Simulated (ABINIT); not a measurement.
A series of runs on AlAs (F-43m).

```
Al As
1.0
     0.00000    2.83040    2.83040
     2.83040    0.00000    2.83040
     2.83040    2.83040    0.00000
Al As
1 1
Direct
  0.00000 0.00000 0.00000
  0.25000 0.25000 0.25000
```

The cell and positions come from the Crystallography Open Database and are kept as given unless a step says otherwise.

One G0W0 run on PBE (4×4×4 mesh, 169 bands, screening to 179.6 eV, Godby-Needs plasmon pole) corrected all points of the mesh. The rows give the lowest empty level at some of them and its correction, each set counted from its own valence top. Program: ABINIT 10.8.3.

```
               k point  PBE level (eV)  correction (eV)
 (0.500, 0.500, 0.000)           1.436            0.532
 (0.500, 0.000, 0.000)           2.141            0.685
 (0.500, 0.250, 0.000)           2.564            0.613
(-0.250, 0.250, 0.000)           3.402            0.688
(-0.250, 0.500, 0.250)           4.331            0.659
```

Question: Fit the values against the PBE level by a straight line and predict the withheld point, Γ (PBE level = 2.044). How good is the prediction?

Least squares: the means are x = 2.775 and y = 0.636 eV; Σ(x − x̄)(y − ȳ) = 0.181 and Σ(x − x̄)² = 5.055, so the slope is 0.03581.

correction: 0.536 +0.0358 x eV, with an r.m.s. residual of 0.046 eV. It predicts 0.609 eV; the run gave 0.755 eV, a miss of +0.146 eV, 66 % of the range of the series. The form is too simple for this series.

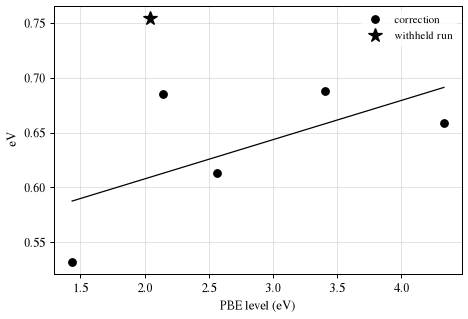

The fit and the withheld run.

A rigid shift has slope zero. Here the lowest empty band is stretched by 3.6 %, and over these points the correction spans 0.22 eV. The scatter about the line shows that the correction follows the character of each state, not its energy alone.

Limits: not at the basis limit; no spin-orbit coupling; coarse k mesh.

Measured cost of this study's runs, whether or not they are used above (ABINIT, PBE, AlAs, 2 atoms, cutoff 44 Ha), all on 8 MPI ranks of Arm Neoverse V1, shared host:

| run | k-mesh | bands | screening cutoff | frequencies | wall time |
| --- | --- | --- | --- | --- | --- |
| SCF | 6×6×6 | – | – | – | 8.7 s |
| states at fixed density | 4×4×4 | 177 | – | – | 59 s |
| screening | 4×4×4 | 169 | 6.6 Ha | plasmon pole | 32 s |
| G0W0 self-energy | 4×4×4 | 169 | 6.6 Ha | plasmon pole | 84 s |

Each time is that of one step. Some steps read the files of earlier runs, which need not all be listed here.

[Paths, hosts, dates, memory and timing lines, banners, echoed tables and standing remarks are left out of the program output.]

[Logs are printed without paths, hosts, clocks, repeated set-up lines and the standing remarks that a program may print on its own settings, such as how far it seeks lower states.]

[Runs of the session that timed out or met a known fault of the program may be left out.]

[Hosts, paths, dates, database ids (printed as entryN), source tags and the programs' standing remarks are cut or masked in the printed files.]

[G0W0 gaps are taken among the corrected bands and points alone; a level outside them can change the order at an edge.]

[Where the unnamed code stands beside ABINIT at settings called matched, ABINIT's density can come from a denser mesh and the files from another edition; pairs whose starting gaps differed by over 0.03 eV were left out, so agreement reads better than it is.]
